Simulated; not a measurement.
# Spin Hall response of CdSe

Aim: the intrinsic spin Hall conductivity of CdSe and its change with filling.

Method: PBE, plane waves, spinors with spin–orbit coupling; Wannier interpolation on the program's states.

### Step 1. Starting point

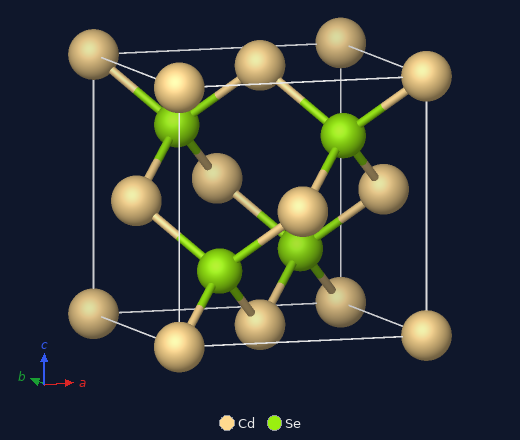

Start, viewed slightly off an axis; cadmium orange, selenium green. This picture shows the conventional cell, with its axes. Bonds to atoms that aren't drawn are left out. Some periodic images of atoms are drawn too.

Coordinates:

```cif
data_structure
_symmetry_space_group_name_H-M 'P 1'
_symmetry_Int_Tables_number 1
_cell_length_a 4.3420
_cell_length_b 4.3420
_cell_length_c 4.3420
_cell_angle_alpha 60.000
_cell_angle_beta 60.000
_cell_angle_gamma 60.000
_cell_volume 57.88
loop_
_atom_site_label
_atom_site_type_symbol
_atom_site_fract_x
_atom_site_fract_y
_atom_site_fract_z
_atom_site_occupancy
Cd1 Cd 0.00000 0.00000 0.00000 1
Se2 Se 0.75000 0.75000 0.75000 1
```

The cell is taken from the Materials Project. The cell comes from a database of computed structures and need not be a phase that has been made.

### Step 2. Self-consistent run

A spin Hall current needs spin–orbit coupling here, so the states are spinors from the start. The run fixes the density and the energy scale for the windows of the Wannier step. A path through the zone is solved too, as a test for the model.

input.yaml

```yaml
crystal:
  lattice:
    - [0.0, 3.0702711986, 3.0702711986]
    - [3.0702711986, 0.0, 3.0702711986]
    - [3.0702711986, 3.0702711986, 0.0]
  atoms:
    - { symbol: Cd, position: [0.0, 0.0, 0.0] }
    - { symbol: Se, position: [0.75, 0.75, 0.75] }
kpoints:
  mp_grid: { grid: [6, 6, 6] }
  band_path:
    path:
      - [0.0, 0.0, 0.0]
      - [-0.5, -0.5, 0.0]
      - [-0.375, -0.375, 0.25]
      - [-0.375, 0.0, 0.375]
      - [0.0, 0.0, 0.0]
      - [0.0, 0.0, 0.5]
    npoints: 15
scf:
  occupations: { method: fermi_dirac, width: 0.05 }
  n_extra_bands: 4
  max_iter: 120
hamiltonian:
  xc: pbe
magnetization:
  noncollinear: true
  spin_orbit: true
output:
  write_bands: true
  eigenvalues: true
checkpoint:
  write: ck
```

On the command line:

```sh
> dft run input.yaml --threads 2 --pin off --max-ram 5120MiB --backend cpu --events-out ev --progress --plain --runs-dir out
```

Numbers of over 12 decimals in the logs are rounded to 6 here.

Output:

```text
scf.n_extra_bands = 4 over 36 filled bands (N_el = 36.0): the run solves 40 bands
Engine: dft, x86_64-unknown-linux-gnu
Pseudopotentials: kind: paw_fr
Pseudopotential: Cd, paw_fr, valence charge 20, recommended cutoff 420 eV (normal), Cd.paw#standard-fr
Pseudopotential: Se, paw_fr, valence charge 16, recommended cutoff 420 eV (normal), Se.paw#standard-fr
Functional definition: PBE
  parameter kappa = 0.804
  parameter beta = 0.066725
  exchange = pbe_x(kappa = kappa, mu = beta*pi^2/3)
  correlation = pbe_c(beta = beta)
non-collinear run that drives no moment, with spin-orbit: no starting moment large enough to seed its density (crystal.atoms[].spin), no starting occupations that ask for one, no magnetisation constraint and no magnetic field, so the semilocal B_xc is pinned to zero
Crystal: 2 atoms, lattice volume = 57.884 Å³
Basis set: ecut = 420 eV, 1139 PW (Γ)
Bands: 40, of which v1, the nominal top of the filled ones, is band 36 counted from 1 (35 counted from 0)
Symmetry: 24 space group operations + 24 with time reversal
Magnetic group: BNS 216.75 (UNI 1577), of the structure as read, at distance tolerance 3.9e-5 Å
k-points: 16 of 216 (time reversal used)
Projection manifold: j_resolved (fully-relativistic pseudo-atomic orbitals)
Non-local potential: Cd, projectors of the file, l = 0: 3, l = 1: 4, l = 2: 4, l = 3: 2
Non-local potential: Se, projectors of the file, l = 0: 2, l = 1: 4, l = 2: 6, l = 3: 2
PAW form: soft (Blöchl's): semilocal exchange-correlation on the pseudo side does not see the compensation charge
PAW one-centre angular grid: Cd, 590 points (default); XC on 64 Gauss nodes
PAW one-centre angular grid: Se, 590 points (default); XC on 96 Gauss nodes
Initial density: superposition of atomic densities (chi_scale 0.1, normalization cell, long waves kept (reshape's long-wave potential 0.00 eV rms))
Initial wavefunctions: pseudopotential atomic-orbital guess
Functional: x = pbe(κ = 0.804, μ = 0.219515), c = pbe(β = 0.066725)
SCF iter   1: F=—  HF=-13728.231017 eV  |F-HF|=—  |Δ(HF+E_count)|=         —  Δρ=5.24e-2  dr2=1.59e0  dr2_m=0.00e0 (ungated)  ethr=3.10e-3  |M|=0.00e0 ∫|m|=0.00e0 μB  |m|>n=0.0e0 m-floor=0.0e0 τ_xc=0.0e0  β_m=0.30  ⟨swp⟩=8.1  Hψ=3011  notcnv=0
preconditioner: auto → none  [metal: Δε(μ)=0.064 eV  Ē_g=11.318 eV  σ=0.050 eV  W_gap=0.29  n_scr=14 (ndim 8)  ℏωp=20.7 eV  f_vac=0.182  D(μ)=0.12/eV (n_scr^D=0)  sad-step TF]
SCF iter   2: F=—  HF=-13727.886497 eV  |F-HF|=—  |Δ(HF+E_count)|=   3.45e-1  Δρ=3.34e-2  dr2=6.95e-1  dr2_m=0.00e0 (ungated)  ethr=3.10e-3  |M|=0.00e0 ∫|m|=0.00e0 μB  |m|>n=0.0e0 m-floor=0.0e0 τ_xc=0.0e0  β_m=0.55  ⟨swp⟩=2.0  Hψ=830  notcnv=0
SCF iter   3: F=—  HF=-13727.642418 eV  |F-HF|=—  |Δ(HF+E_count)|=   2.44e-1  Δρ=6.94e-3  dr2=1.52e-2  dr2_m=0.00e0 (ungated)  ethr=1.93e-3  |M|=0.00e0 ∫|m|=0.00e0 μB  |m|>n=0.0e0 m-floor=0.0e0 τ_xc=0.0e0  β_m=0.66  ⟨swp⟩=3.1  Hψ=1017  notcnv=0
SCF iter   4: F=—  HF=-13727.640315 eV  |F-HF|=—  |Δ(HF+E_count)|=   2.10e-3  Δρ=1.62e-3  dr2=1.86e-3  dr2_m=0.00e0 (ungated)  ethr=4.22e-5  |M|=0.00e0 ∫|m|=0.00e0 μB  |m|>n=0.0e0 m-floor=0.0e0 τ_xc=0.0e0  β_m=0.66  ⟨swp⟩=2.0  Hψ=1344  notcnv=0
SCF iter   5: F=—  HF=-13727.639913 eV  |F-HF|=—  |Δ(HF+E_count)|=   4.02e-4  Δρ=1.98e-4  dr2=3.14e-5  dr2_m=0.00e0 (ungated)  ethr=5.17e-6  |M|=0.00e0 ∫|m|=0.00e0 μB  |m|>n=0.0e0 m-floor=0.0e0 τ_xc=0.0e0  β_m=0.64  ⟨swp⟩=2.6  Hψ=1086  notcnv=0
SCF iter   6: F=—  HF=-13727.639920 eV  |F-HF|=—  |Δ(HF+E_count)|=   6.30e-6  Δρ=1.15e-4  dr2=5.26e-6  dr2_m=0.00e0 (ungated)  ethr=8.73e-8  |M|=0.00e0 ∫|m|=0.00e0 μB  |m|>n=0.0e0 m-floor=0.0e0 τ_xc=0.0e0  β_m=0.66  ⟨swp⟩=2.0  Hψ=1088  notcnv=0
SCF iter   7: F=-13727.639922 eV  HF=-13727.639922 eV  |F-HF|=5.90e-8  |Δ(HF+E_count)|=   2.68e-6  Δρ=1.10e-5  dr2=3.97e-8  dr2_m=0.00e0 (ungated)  ethr=2.78e-10  |M|=0.00e0 ∫|m|=0.00e0 μB  |m|>n=0.0e0 m-floor=0.0e0 τ_xc=0.0e0  ⟨swp⟩=3.2  Hψ=2328  notcnv=0
SCF 1 converged in 7 iterations: F = -13727.639922 eV  dr2 = 3.97e-8
  greatest PAW one-centre occupation: 1.000 electrons in one spin orbital (limit 2), on the Cd atom at site 0 (counted from 0), in its partial waves of l = 0
NSCF: frozen V_eff on 76 k-points
SCF converged after 7 iterations
Magnetization: |M| = 0.0000 μB,  M = (+0.0000, +0.0000, +0.0000) μB
Absolute magnetization: 0.0000 μB (∫|m|)
  site 0: m = (+0.0000, +0.0000, +0.0000) μB, |m| = 0.0000 μB  (R = 1.10 Å)
  site 1: m = (+0.0000, +0.0000, +0.0000) μB, |m| = 0.0000 μB  (R = 1.10 Å)
Free energy (F): -13727.639922 eV
Harris-Foulkes:  -13727.639922 eV  (|F-HF|=5.90e-8)
Internal energy: -13727.639823 eV  (E = F + TS)
E sigma→0 (E₀):  -13727.639873 eV
Entropy (-TS):   -0.000099 eV (-0.050 meV/atom)
Fermi energy:    7.428741 eV
--- Per-component energies (eV) ---
  E_band       = -902.811265
  E_kinetic    = 623.562057
  E_local      = -6440.730650  (includes V_loc(G=0)·N_el)
  E_nonlocal   = -563.863115
  E_hartree    = 3059.327426
  E_xc         = -280.926724
  E_vxc        = -319.764995  (∫ρ·V_xc dr)
  E_paw        = -5996.721854  (= ΣΔE_a)
  E_vpaw       = -320.665417  (= ΣTr[D̂ρ^β])
  E_aug_tail   = -0.000611  (compensation charges beyond the density's cutoff)
  E_ewald      = -4128.286353
  E_smearing   = -0.000099  (= −TS)
  E_closure    = 0.000000  (closes the sum)
  Σ components = -13727.639922   (vs F -13727.639922, Δ=0.00e0)
--- Band table (eV; the first three rows and the last of 16) ---
  k-point 0: bands = [... 32 lower, 7.1942, 7.1942, 7.1942, 7.1942, 7.6243, 7.6243, 12.7354, 12.7354]
  k-point 1: bands = [... 32 lower, 6.7581, 6.7581, 6.9838, 7.0057, 8.9287, 8.9287, 12.7212, 12.7212]
  k-point 2: bands = [... 32 lower, 6.4037, 6.4037, 6.6310, 6.6519, 9.4390, 9.4390, 13.4395, 13.4395]
  k-point 15: bands = [... 32 lower, 4.9307, 5.0631, 5.0778, 5.1252, 11.4277, 11.4770, 11.5717, 11.6861]
```

Elapsed: 11 s, on 2 threads of Intel Xeon Platinum 8488C (Sapphire Rapids), shared host; peak memory 0.54 GiB.

Read from the output:

| Item | Value |
| --- | --- |
| Fermi energy | 7.429 eV |
| gap, the smaller of mesh and path | 0.43 eV |

The electronic bands at the labelled points (eV, zero at the Fermi level; v1 is the highest filled band, c1 the lowest empty one):

```
point     v4     v3     v2     v1    c1    c2    c3    c4
    Γ  -0.23  -0.23  -0.23  -0.23  0.20  0.20  5.31  5.31
    X  -2.18  -2.18  -2.05  -2.05  2.84  2.84  3.38  3.38
    U  -2.80  -2.72  -1.79  -1.79  3.35  3.37  4.68  4.79
    K  -2.80  -2.72  -1.79  -1.79  3.35  3.37  4.68  4.79
    Γ  -0.23  -0.23  -0.23  -0.23  0.20  0.20  5.31  5.31
    L  -1.19  -1.19  -0.95  -0.95  2.00  2.00  6.00  6.00
```

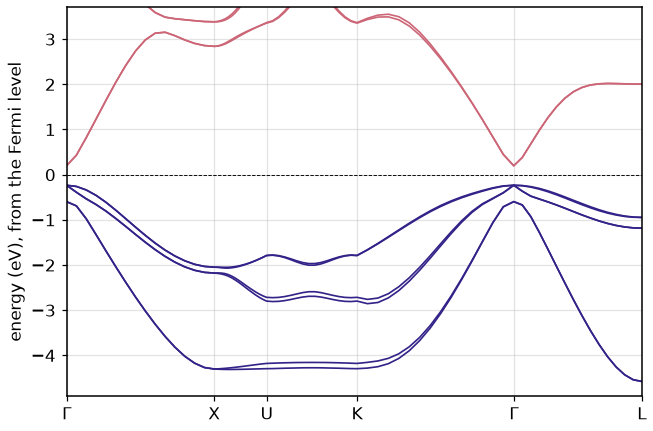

Electronic bands along the path; lines of filled and empty bands in two colours.

The run, held to time reversal, converged; its Fermi energy lies at 7.43 eV on this program's zero.

### Step 3. Overlaps and projections

Hall sums need up to millions of k-points, far too many to solve directly. Wannier functions carry the Hamiltonian from a coarse mesh to any point. States in the frozen window are kept exactly on the mesh, and the wide outer window gives the s and p orbitals states to project on.

Trial orbitals: Cd 5s, Cd 4d, Se 4s and Se 4p (20 spinor functions). The windows are counted from 7.41 eV, midway between the highest filled and the lowest empty state of the run before: outer to 10.0 eV above it, frozen to -0.1 eV.

input.yaml, the sections that differ from step 2:

```yaml
kpoints:
  mp_grid: { grid: [6, 6, 6] }
checkpoint:
  read: ck
output:
  wannier:
    kmesh: [4, 4, 4]
    projections:
      - { species: Cd, l: s, shell: 5 }
      - { species: Cd, l: d, shell: 4 }
      - { species: Se, l: s, shell: 4 }
      - { species: Se, l: p, shell: 4 }
    seedname: w
    disentanglement: { window: [-5.51, 17.41], frozen_window: [-5.51, 7.27] }
# crystal, scf, hamiltonian, magnetization: as in step 2
```

Output:

```text
[...]
Crystal: 2 atoms, lattice volume = 57.884 Å³
Basis set: ecut = 420 eV, 1139 PW (Γ)
Bands: 40, of which v1, the nominal top of the filled ones, is band 36 counted from 1 (35 counted from 0)
[... 1 set-up line left out ...]
[...]
k-points: 16 of 216 (time reversal used)
Projection manifold: j_resolved (fully-relativistic pseudo-atomic orbitals)
[...]
Stability of the state it starts from, as read at its close in the noncollinear treatment: not read negative (Ritz values of 1 − χ₀K, real part plus size of imaginary part, from 0.94 to 1.3, by its mixing steps under the symmetry group of the SCF that read it)
[...]
iter 1 solved again at ethr=1.65e-7 eV; its pass at ethr=3.10e-3 eV (dr2=5.96e-5 eV) is discarded
[...]
SCF iter   2: F=-13727.639922 eV  HF=-13727.639922 eV  |F-HF|=3.49e-8  |Δ(HF+E_count)|=   3.65e-8  Δρ=7.54e-6  dr2=2.05e-8  dr2_m=0.00e0 (ungated)  ethr=1.07e-10  |M|=0.00e0 ∫|m|=0.00e0 μB  |m|>n=0.0e0 m-floor=0.0e0 τ_xc=0.0e0  ⟨swp⟩=4.9  Hψ=1688  notcnv=0
SCF 1 converged in 2 iterations: F = -13727.639922 eV  dr2 = 2.05e-8
[...]
NSCF: frozen V_eff on 10 k-points
the Wannier pass solved 10 of the 64 points of its mesh, and has the states at the others by symmetry: states obtained by the crystal's operations at points that were solved too leave a residual of 4.29e-13 eV (read by the count's bands and the next), within 5.56e-6 eV
[...]
SCF converged after 2 iterations
Magnetization: |M| = 0.0000 μB,  M = (+0.0000, +0.0000, +0.0000) μB
Absolute magnetization: 0.0000 μB (∫|m|)
  site 0: m = (+0.0000, +0.0000, +0.0000) μB, |m| = 0.0000 μB  (R = 1.10 Å)
  site 1: m = (+0.0000, +0.0000, +0.0000) μB, |m| = 0.0000 μB  (R = 1.10 Å)
Free energy (F): -13727.639922 eV
[...]
Internal energy: -13727.639823 eV  (E = F + TS)
E sigma→0 (E₀):  -13727.639873 eV
Entropy (-TS):   -0.000099 eV (-0.050 meV/atom)
Fermi energy:    7.428768 eV
[...]
--- Band table (eV; the first three rows and the last of 16) ---
  k-point 0: bands = [... 32 lower, 7.1942, 7.1942, 7.1942, 7.1942, 7.6244, 7.6244, 12.7354, 12.7354]
  k-point 1: bands = [... 32 lower, 6.7581, 6.7581, 6.9838, 7.0057, 8.9288, 8.9288, 12.7213, 12.7213]
  k-point 2: bands = [... 32 lower, 6.4037, 6.4037, 6.6310, 6.6519, 9.4390, 9.4390, 13.4395, 13.4395]
  k-point 15: bands = [... 32 lower, 4.9307, 5.0631, 5.0778, 5.1252, 11.4278, 11.4771, 11.5717, 11.6862]
```

It took 13 s on 2 threads; peak memory 0.56 GiB; 19 s of CPU time.

The run wrote the overlaps, projections and energies for the next step.

### Step 4. Results

* Hall conductivities: none obtained

In words: No Hall value is taken from this chain: it ended before the sums over the zone.

[Logs and program files are shortened in this print: banners, set-up blocks, solver, clock and traceback lines can be left out without a mark of their own.]

[Logs are printed without paths, hosts, clocks, repeated set-up lines and the standing remarks that a program may print on its own settings, such as how far it seeks lower states.]

[Hosts, paths, dates, database ids (printed as entryN), source tags and the programs' standing remarks are cut or masked in the printed files.]

[Where a cell is said to come from a database of computed structures, the database is the Materials Project.]

[Lattice constants of own cells that a recipe calls measured were typed without a cited source.]
